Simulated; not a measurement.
# Ti on the Sn site in SnO₂: how the atoms around it move

Ti on the Sn site in SnO₂, a crystal with space group P4₂/mnm: charge state −1, in a supercell of 72 atoms whose total spin moment was set to 1 μB. The atoms were relaxed with r²SCAN.

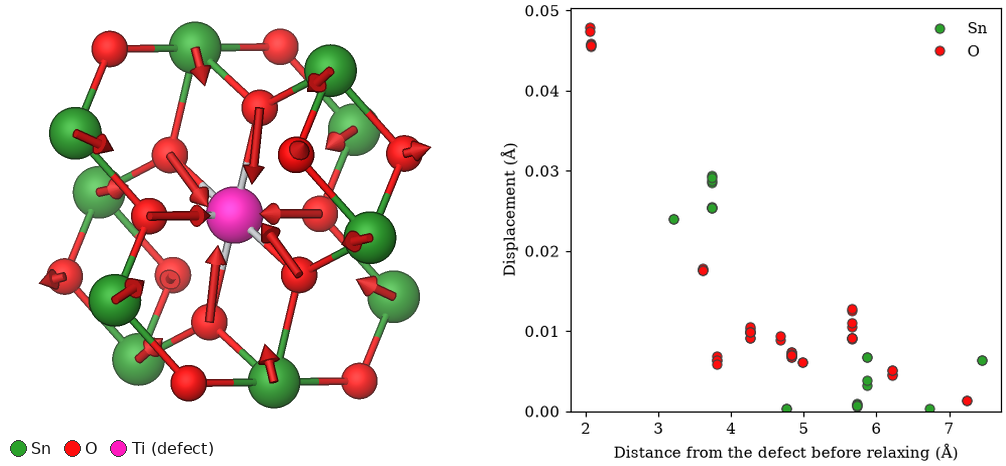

Left: the surroundings of the defect before relaxing, with arrows 31 times as long as the displacements. Right: how far each other atom moves.

The nearest neighbours of the Ti atom are six O. Their distance from it shrinks from 2.06 to 2.02 Å on average. The largest displacement of another atom is 0.05 Å; beyond 4.8 Å, half the shortest distance between a defect and its periodic image, no atom moves by more than 0.02 Å.

Cost of the run (relaxation of atoms, r2SCAN, spin-polarised, TiSn23O48, 72 atoms, charge -1, k-mesh 1×1×1, cutoff 500 eV): 8.3 min of wall time on 4 threads of Arm Neoverse V2, shared host.
